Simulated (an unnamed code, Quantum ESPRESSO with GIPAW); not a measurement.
**Shieldings and field gradients in BaAlF5**

Aim: the magnetic shielding tensor of every site in BaAlF5 and the field gradients at its nuclei.

Method: DFT, PBEsol, plane-wave PAW (pslibrary 1.0.0 recipes), scalar-relativistic, GIPAW; a patched development version of the program, in Quantum ESPRESSO with GIPAW 8.0dev (patched build).

### 1. Set-up

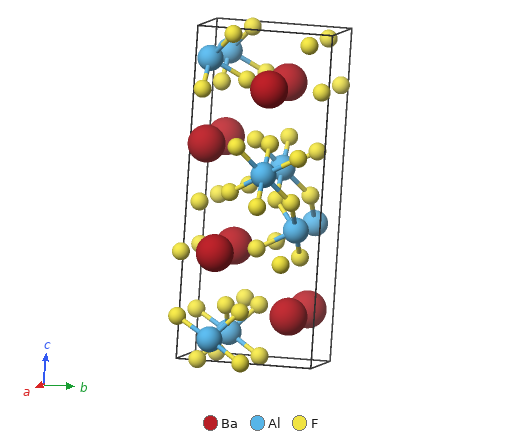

Start, viewed slightly off an axis; barium red, aluminium blue, fluorine yellow. 2×1×1 cells are drawn. Bonds to atoms that aren't drawn are left out.

The cell is an entry of the Crystallography Open Database; it need not be the form that is stable at ambient conditions.

This structure had its atoms relaxed beforehand (DFT, PBEsol, plane-wave PAW, default files (PAW set soft_2), scalar-relativistic, the unnamed code), starting from the database entry, since shieldings follow bond lengths closely.

### 2. Self-consistent run

First the ground state. The response equations take the occupied wavefunctions as exact, so conv_thr is set much tighter than for an energy. No empty states are asked for: the response is solved without them. The mesh has a spacing of 0.46 Å⁻¹ at most. The PAW files were made with ld1.x from the pslibrary 1.0.0 recipes, with GIPAW reconstruction switched on (the recipe of F slightly mended, as the packaged one fails to give a sound file).

scf.in reads:

```
&control
  calculation = 'scf'
  prefix = 'x'
  outdir = './tmp/'
  pseudo_dir = './'
/
&system
  ibrav = 0
  nat = 28
  ntyp = 3
  ecutwfc = 55
  ecutrho = 330
  nbnd = 96
/
&electrons
  conv_thr = 1.0d-10
  mixing_beta = 0.7
  electron_maxstep = 100
/
ATOMIC_SPECIES
  Ba 137.327 Ba.pbesol-spn-kjpaw_psl.1.0.0-gipaw.UPF
  Al 26.982 Al.pbesol-n-kjpaw_psl.1.0.0-gipaw.UPF
  F 18.998 F.pbesol-n-kjpaw_psl.1.0.0-gipaw.UPF
CELL_PARAMETERS angstrom
  4.93290000 0.00000000 0.00000000
  0.00000000 5.60540000 0.00000000
  0.00000000 0.00000000 13.71680000
ATOMIC_POSITIONS crystal
  Ba 0.27090155 0.15869030 0.65623113
  Ba 0.77090155 0.34130970 0.34376887
  Ba 0.22909845 0.84130970 0.15623113
  Ba 0.72909845 0.65869030 0.84376887
  Al 0.68832794 0.65159103 0.58579908
  Al 0.18832794 0.84840897 0.41420092
  Al 0.81167206 0.34840897 0.08579908
  Al 0.31167206 0.15159103 0.91420092
  F 0.47171190 0.84011366 0.50331987
  F 0.97171190 0.65988634 0.49668013
  F 0.02828810 0.15988634 0.00331987
  F 0.52828810 0.34011366 0.99668013
  F 0.41126150 0.64668852 0.67268252
  F 0.91126150 0.85331148 0.32731748
  F 0.08873850 0.35331148 0.17268252
  F 0.58873850 0.14668852 0.82731748
  F 0.80232771 0.91665351 0.64540514
  F 0.30232771 0.58334649 0.35459486
  F 0.69767229 0.08334649 0.14540514
  F 0.19767229 0.41665351 0.85459486
  F 0.37384656 0.03526435 0.33093675
  F 0.87384656 0.46473565 0.66906325
  F 0.12615344 0.96473565 0.83093675
  F 0.62615344 0.53526435 0.16906325
  F 0.06433008 0.10567155 0.47591749
  F 0.56433008 0.39432845 0.52408251
  F 0.43566992 0.89432845 0.97591749
  F 0.93566992 0.60567155 0.02408251
K_POINTS automatic
  3 3 1 0 0 0
```

The run is started by

```bash
$ mpirun -np 8 pw.x -nk 2 -in scf.in > scf.out
```

Output:

```text
[...]
as large as its charge; the limit is 4.5
     Functions over the limit replaced by smooth ones with the moment of the charge, as mend_augmentation asks: 4
     This moves results (see INPUT_PW). Waves and levels in the save fit builds from 8.0dev_s219 on
     using ibrav=0 with symmetry is DISCOURAGED, use correct ibrav instead

     bravais-lattice index     =            0
     lattice parameter (alat)  =       9.3218  a.u.
     unit-cell volume          =    2559.5188 (a.u.)^3
     number of atoms/cell      =           28
     number of atomic types    =            3
     number of electrons       =       192.00
     number of Kohn-Sham states=           96
     kinetic-energy cutoff     =      55.0000  Ry
     charge density cutoff     =     330.0000  Ry
     scf convergence threshold =      1.0E-10
     mixing beta               =       0.7000
     number of iterations used =            8  plain     mixing
     Exchange-correlation= SLA-PW-PSX-PSC
                           (   1   4  10   8   0   0   0)
[...]
Ba               10.00   137.32700     Ba( 1.00)
     Al                3.00    26.98200     Al( 1.00)
     F                 7.00    18.99800     F ( 1.00)

      4 Sym. Ops. (no inversion) found ( 3 have fractional translation)
[...]
number of k points=     4
[...]
Dense  grid:   259041 G-vectors     FFT dimensions: (  54,  64, 150)

     Smooth grid:   140949 G-vectors     FFT dimensions: (  48,  54, 128)

     Check: negative core charge=   -0.000002

     Initial potential from superposition of free atoms

     starting charge     191.9286, renormalised to     192.0000
     Starting wfcs are  116 randomized atomic wfcs

     Self-consistent Calculation

     iteration #  1     ecut=    55.00 Ry     beta= 0.70
     Davidson diagonalization with overlap
     ethr =  1.00E-02,  avg # of iterations =  2.0

     total energy              =   -3051.54745821 Ry
     estimated scf accuracy    <       2.81540698 Ry

     iteration #  2     ecut=    55.00 Ry     beta= 0.70
     Davidson diagonalization with overlap
     ethr =  1.47E-03,  avg # of iterations =  3.0

     total energy              =   -3052.47554556 Ry
     estimated scf accuracy    <       2.29463697 Ry

     iteration #  3     ecut=    55.00 Ry     beta= 0.70
     Davidson diagonalization with overlap
     ethr =  1.20E-03,  avg # of iterations =  2.0

     total energy              =   -3052.86056582 Ry
     estimated scf accuracy    <       0.02387708 Ry

[...]
total energy              =   -3052.87728487 Ry
[...]
iteration # 13     ecut=    55.00 Ry     beta= 0.70
     Davidson diagonalization with overlap
     ethr =  2.77E-12,  avg # of iterations =  2.0

     total energy              =   -3052.87728487 Ry
     estimated scf accuracy    <          9.4E-10 Ry

     iteration # 14     ecut=    55.00 Ry     beta= 0.70
     Davidson diagonalization with overlap
     ethr =  4.88E-13,  avg # of iterations =  2.8

     End of self-consistent calculation
     [one-electron energies left out]

!    total energy              =   -3052.87728487 Ry
     total all-electron energy =    -70986.745682 Ry
     estimated scf accuracy    <          1.5E-11 Ry

     The total energy is the sum of the following terms:
     one-electron contribution =    -464.61602441 Ry
     hartree contribution      =     360.89481177 Ry
     xc contribution           =    -281.99088474 Ry
     ewald contribution        =    -843.68268162 Ry
     one-center paw contrib.   =   -1823.48250588 Ry

     convergence has been achieved in  14 iterations
[...]
JOB DONE.
```

It took 62 s on 8 MPI ranks of Arm Neoverse V2, shared host; peak memory 2 GiB.

It converged in 14 cycles to an estimated accuracy of 1e-11 Ry, on 4 irreducible k-points.

### 3. Magnetic response

A uniform field breaks periodicity, so gipaw.x applies it as a wave of small q and takes the limit. It solves for the first-order states, builds the induced current and gets the field at each nucleus by Biot–Savart; the PAW spheres add what the smooth waves miss near the nuclei. pawproj makes the reconstruction use the PAW data sets' own projectors.

nmr.in reads:

```
&inputgipaw
  job = 'nmr'
  prefix = 'x'
  tmp_dir = './tmp/'
  restart_mode = 'from_scratch'
  verbosity = 'low'
  q_gipaw = 0.01
  spline_ps = .true.
  conv_threshold = 1.0d-14
  use_nmr_macroscopic_shape = .false.
  pawproj(1) = .true.
  pawproj(2) = .true.
  pawproj(3) = .true.
/
```

The run is started by

```bash
$ mpirun -np 8 gipaw.x -in nmr.in > nmr.out
```

Output:

```text
[banner, memory and clock lines left out]
[a note of our patched build left out]

     Parallelizing q-star over 1 images

     IMPORTANT: XC functional enforced from input :
     Exchange-correlation= PBESOL
                           (   1   4  10   8   0   0   0)
     Any further DFT definition will be discarded
     Please, verify this is what you really want

     In Ba.pbesol-spn-kjpaw_psl.1.0.0-gipaw.UPF the largest augmentation function (projectors 4 and 5, L = 2) is 20.3 times
     as large as its charge; the limit is 4.5
     Functions over the limit replaced by smooth ones with the moment of the charge, as in the saved run: 4

     Check: negative core charge=   -0.000002
[...]
projs nearly linearly dependent: l=0  n1,n2= 1, 2  s=  0.99040722
[...]
alpha_pv=     46.2771 eV

     spline_ps is .false., expect some extrapolation errors

     q-space interpolation up to    66.00 Rydberg

     GIPAW job: nmr
     NMR macroscopic correction: no
[...]
Computing the magnetic susceptibility     isolve=0    ethr=  0.1000E-13
     Starting from scratch
     k-point #    1 of     4      pool #  1    cpu time:       1.7
[...]
End of magnetic susceptibility calculation

     f-sum rule (1st term):
          -176.3538          0.0000          0.0000
             0.0000       -176.3722          0.0000
             0.0000          0.0000       -176.4108

     f-sum rule (2nd term):
            -6.1989          0.0000          0.0000
             0.0000         -6.1736          0.0000
             0.0000          0.0000         -6.1563

     f-sum rule (should be  -182.4921):
          -182.5527          0.0000          0.0000
             0.0000       -182.5458          0.0000
             0.0000          0.0000       -182.5672

[... susceptibilities left out ...]
     Contributions to the NMR chemical shifts: -------------------------------

     Macroscopic shape contribution in ppm:                    0.00
             0.0000          0.0000          0.0000
             0.0000          0.0000          0.0000
             0.0000          0.0000          0.0000

     Core contribution in ppm:

     Atom  1  Ba  pos: (  0.270902  0.180324  1.824767)  core sigma:        6128.20
     Atom  2  Ba  pos: (  0.770902  0.387840  0.955910)  core sigma:        6128.20
     Atom  3  Ba  pos: (  0.229098  0.956005  0.434428)  core sigma:        6128.20
     Atom  4  Ba  pos: (  0.729098  0.748489  2.346248)  core sigma:        6128.20
     Atom  5  Al  pos: (  0.688328  0.740422  1.628918)  core sigma:         765.91
     Atom  6  Al  pos: (  0.188328  0.964072  1.151759)  core sigma:         765.91
     Atom  7  Al  pos: (  0.811672  0.395907  0.238580)  core sigma:         765.91
     Atom  8  Al  pos: (  0.311672  0.172257  2.542097)  core sigma:         765.91
     Atom  9  F   pos: (  0.471712  0.954646  1.399570)  core sigma:         305.83
     Atom 10  F   pos: (  0.971712  0.749848  1.381107)  core sigma:         305.83
     Atom 11  F   pos: (  0.028288  0.181684  0.009231)  core sigma:         305.83
     Atom 12  F   pos: (  0.528288  0.386481  2.771445)  core sigma:         305.83
     Atom 13  F   pos: (  0.411262  0.734851  1.870513)  core sigma:         305.83
     Atom 14  F   pos: (  0.911261  0.969643  0.910164)  core sigma:         305.83
     Atom 15  F   pos: (  0.088738  0.401478  0.480174)  core sigma:         305.83
     Atom 16  F   pos: (  0.588739  0.166686  2.300502)  core sigma:         305.83
     Atom 17  F   pos: (  0.802328  1.041620  1.794663)  core sigma:         305.83
     Atom 18  F   pos: (  0.302328  0.662874  0.986014)  core sigma:         305.83
[...]
Atom 27  F   pos: (  0.435670  1.016252  2.713711)  core sigma:         305.83
     Atom 28  F   pos: (  0.935670  0.688242  0.066966)  core sigma:         305.83

     Bare contribution in ppm:

     Atom  1  Ba  pos: (  0.270902  0.180324  1.824767)  bare sigma:         108.20
[...]
Atom  2  Ba  pos: (  0.770902  0.387840  0.955910)  bare sigma:         108.20
[...]
Atom  3  Ba  pos: (  0.229098  0.956005  0.434428)  bare sigma:         108.20
[...]
Atom  4  Ba  pos: (  0.729098  0.748489  2.346248)  bare sigma:         108.20
[...]
Atom  5  Al  pos: (  0.688328  0.740422  1.628918)  bare sigma:         -18.82
[...]
Atom  6  Al  pos: (  0.188328  0.964072  1.151759)  bare sigma:         -18.82
[...]
Atom  7  Al  pos: (  0.811672  0.395907  0.238580)  bare sigma:         -18.82
[...]
Atom  8  Al  pos: (  0.311672  0.172257  2.542097)  bare sigma:         -18.82
[...]
Atom  9  F   pos: (  0.471712  0.954646  1.399570)  bare sigma:          89.78
[...]
Atom 10  F   pos: (  0.971712  0.749848  1.381107)  bare sigma:          89.78
[...]
Atom 11  F   pos: (  0.028288  0.181684  0.009231)  bare sigma:          89.78
[...]
Atom 12  F   pos: (  0.528288  0.386481  2.771445)  bare sigma:          89.78
[...]
Atom 13  F   pos: (  0.411262  0.734851  1.870513)  bare sigma:          81.78
[...]
Atom  7  Al  pos: (  0.811672  0.395907  0.238580)  para_lq sigma:          -8.16
[...]
Atom  8  Al  pos: (  0.311672  0.172257  2.542097)  para_lq sigma:          -8.16
[...]
Atom  9  F   pos: (  0.471712  0.954646  1.399570)  para_lq sigma:        -299.30
[...]
Atom 10  F   pos: (  0.971712  0.749848  1.381107)  para_lq sigma:        -299.30
[...]
Atom 11  F   pos: (  0.028288  0.181684  0.009231)  para_lq sigma:        -299.30
[...]
Atom 12  F   pos: (  0.528288  0.386481  2.771445)  para_lq sigma:        -299.30
[...]
Atom 13  F   pos: (  0.411262  0.734851  1.870513)  para_lq sigma:        -304.18
[...]
Atom 14  F   pos: (  0.911261  0.969643  0.910164)  para_lq sigma:        -304.18
[...]
Atom 15  F   pos: (  0.088738  0.401478  0.480174)  para_lq sigma:        -304.18
[...]
Atom 16  F   pos: (  0.588739  0.166686  2.300502)  para_lq sigma:        -304.18
[...]
Atom 17  F   pos: (  0.802328  1.041620  1.794663)  para_lq sigma:        -302.71
[...]
Atom 18  F   pos: (  0.302328  0.662874  0.986014)  para_lq sigma:        -302.71
[...]
Atom 27  F   pos: (  0.435670  1.016252  2.713711)  para_lq sigma:        -301.02
[...]
Atom 28  F   pos: (  0.935670  0.688242  0.066966)  para_lq sigma:        -301.02
[...]
Total NMR chemical shifts in ppm: ---------------------------------------
     (adopting the Simpson convention for anisotropy and asymmetry)-----------

     Atom  1  Ba  pos: (  0.270902  0.180324  1.824767)  Total sigma:        5360.62
          5339.6896         -7.2639         -1.9709
            -6.0117       5352.2273        -29.6426
             2.1628        -35.1937       5389.9346

     Ba      1    anisotropy:     72.20    eta:    0.2671
[...]
Atom  2  Ba  pos: (  0.770902  0.387840  0.955910)  Total sigma:        5360.62
[... its tensor is left out ...]
     Atom  3  Ba  pos: (  0.229098  0.956005  0.434428)  Total sigma:        5360.62
[... its tensor is left out ...]
     Atom  4  Ba  pos: (  0.729098  0.748489  2.346248)  Total sigma:        5360.62
[... its tensor is left out ...]
     Atom  5  Al  pos: (  0.688328  0.740422  1.628918)  Total sigma:         540.57
           534.5513          4.8232          3.7875
             5.8918        548.0773          8.8849
             2.6623          8.6107        539.0884

     Al      5    anisotropy:     22.09    eta:    0.0736
[...]
Atom  6  Al  pos: (  0.188328  0.964072  1.151759)  Total sigma:         540.57
[... its tensor is left out ...]
     Atom  7  Al  pos: (  0.811672  0.395907  0.238580)  Total sigma:         540.57
[... its tensor is left out ...]
     Atom  8  Al  pos: (  0.311672  0.172257  2.542097)  Total sigma:         540.57
[... its tensor is left out ...]
     Atom  9  F   pos: (  0.471712  0.954646  1.399570)  Total sigma:         294.50
           296.3651        -15.0140         22.4952
           -13.4689        283.9531         -2.0462
            22.1720         -3.9565        303.1802

     F       9    anisotropy:     46.79    eta:    0.5585
[...]
Atom 10  F   pos: (  0.971712  0.749848  1.381107)  Total sigma:         294.50
[... its tensor is left out ...]
     Atom 11  F   pos: (  0.028288  0.181684  0.009231)  Total sigma:         294.50
[... its tensor is left out ...]
     Atom 12  F   pos: (  0.528288  0.386481  2.771445)  Total sigma:         294.50
[... its tensor is left out ...]
     Atom 13  F   pos: (  0.411262  0.734851  1.870513)  Total sigma:         252.78
           242.7658          6.6761         15.4270
             7.7638        270.6131         -2.0781
            17.2620         -2.5844        244.9488

     F      13    anisotropy:    -39.56    eta:    0.4965
[...]
Atom 14  F   pos: (  0.911261  0.969643  0.910164)  Total sigma:         252.78
[... its tensor is left out ...]
     Atom 15  F   pos: (  0.088738  0.401478  0.480174)  Total sigma:         252.78
[... its tensor is left out ...]
     Atom 16  F   pos: (  0.588739  0.166686  2.300502)  Total sigma:         252.78
[... its tensor is left out ...]
     Atom 17  F   pos: (  0.802328  1.041620  1.794663)  Total sigma:         266.72
           295.3332         31.5970          2.8486
            28.4393        272.1142          9.7431
            -1.2346          5.1780        232.7188

     F      17    anisotropy:     74.21    eta:    0.4494
[...]
Atom 18  F   pos: (  0.302328  0.662874  0.986014)  Total sigma:         266.72
[... its tensor is left out ...]
     Atom 19  F   pos: (  0.697672  0.094709  0.404325)  Total sigma:         266.72
[... its tensor is left out ...]
     Atom 20  F   pos: (  0.197672  0.473456  2.376352)  Total sigma:         266.72
[... its tensor is left out ...]
     Atom 21  F   pos: (  0.373847  0.040072  0.920228)  Total sigma:         239.53
           249.3060         48.1799          6.1552
            48.1902        238.0675          7.3894
            13.7693         13.1822        231.2044

     F      21    anisotropy:     83.78    eta:    0.5894
[...]
Atom 22  F   pos: (  0.873847  0.528093  1.860449)  Total sigma:         239.53
[... its tensor is left out ...]
     Atom 23  F   pos: (  0.126153  1.096258  2.310566)  Total sigma:         239.53
[... its tensor is left out ...]
     Atom 24  F   pos: (  0.626153  0.608237  0.470110)  Total sigma:         239.53
[... its tensor is left out ...]
     Atom 25  F   pos: (  0.064330  0.120078  1.323373)  Total sigma:         245.54
           227.3289        -16.9847         37.8548
           -18.3818        229.7418        -12.2103
            37.6241        -11.5533        279.5361

     F      25    anisotropy:     87.86    eta:    0.4499
[...]
Atom 26  F   pos: (  0.564330  0.448087  1.457304)  Total sigma:         245.54
[... its tensor is left out ...]
     Atom 27  F   pos: (  0.435670  1.016252  2.713711)  Total sigma:         245.54
[... its tensor is left out ...]
     Atom 28  F   pos: (  0.935670  0.688242  0.066966)  Total sigma:         245.54
[... its tensor is left out ...]
```

Wall time 16 min (8 MPI ranks); peak memory 2 GiB; 2.1 h of CPU time.

The f-sum rule is met to 0.075 of 182.5 (0.04 %). Converged shieldings require that this miss be small, but a small miss does not prove them. This build smooths some augmentation functions of the files as it reads them, which, it says, moves results; by how much was not measured here.

From the symmetric part of each tensor, with principal values σ11 ≤ σ22 ≤ σ33: σ_iso is their mean, the span is σ33 − σ11 and the skew 3(σ_iso − σ22)/span. (gipaw.x prints an anisotropy in another convention.)

| site | atom no. | atoms in cell | σ_iso (ppm) | span (ppm) | skew |
| --- | --- | --- | --- | --- | --- |
| Ba | 1 | 4 | 5361 | 79 | 0.67 |
| Al | 5 | 4 | 540.6 | 22.6 | 0.90 |
| F(1) | 9 | 4 | 294.5 | 55.5 | 0.37 |
| F(2) | 13 | 4 | 252.8 | 46.1 | -0.43 |
| F(3) | 17 | 4 | 266.7 | 85.3 | 0.48 |
| F(4) | 21 | 4 | 239.5 | 100.2 | 0.34 |
| F(5) | 25 | 4 | 245.5 | 101.0 | 0.48 |

The macroscopic shape term is switched off. For a spherical sample the valence susceptibility of this run would add about 9 ppm to every site, a rough estimate, since the susceptibility converges slowly and lacks part of the PAW terms. Differences within the crystal don't depend on it, but shieldings of different compounds can't be compared to better than a few ppm without it.

In this run the largest span is that of F(5) (site symmetry 1), with principal values 203.1, 229.4 and 304.1 ppm.

How the isotropic values are made up (ppm). The core part is that of the free atom's core; bare is the current of the smooth valence states; the last two are what the PAW spheres add to the diamagnetic and the paramagnetic current:

| site | core | bare | reconstruction, dia | reconstruction, para |
| --- | --- | --- | --- | --- |
| Ba | 6128.2 | 108.2 | -38.4 | -837.4 |
| Al | 765.9 | -18.8 | 2.1 | -208.6 |
| F(1) | 305.8 | 89.8 | 43.5 | -144.6 |
| F(2) | 305.8 | 81.8 | 43.2 | -178.1 |
| F(3) | 305.8 | 84.4 | 43.3 | -166.8 |
| F(4) | 305.8 | 79.3 | 43.3 | -189.0 |
| F(5) | 305.8 | 80.5 | 43.3 | -184.1 |

(Continued in part 2 of 2.)

[Banner, clock, file and message-heading lines were taken out of the pw.x and gipaw.x logs.]

[Logs are printed without paths, hosts, clocks, repeated set-up lines and the standing remarks that a program may print on its own settings, such as how far it seeks lower states.]

[Hosts, paths, dates, database ids (printed as entryN), source tags and the programs' standing remarks are cut or masked in the printed files.]

[Where no reference line passes its bar on scatter, no shift is given, so a measured shift of this compound may stand uncompared.]
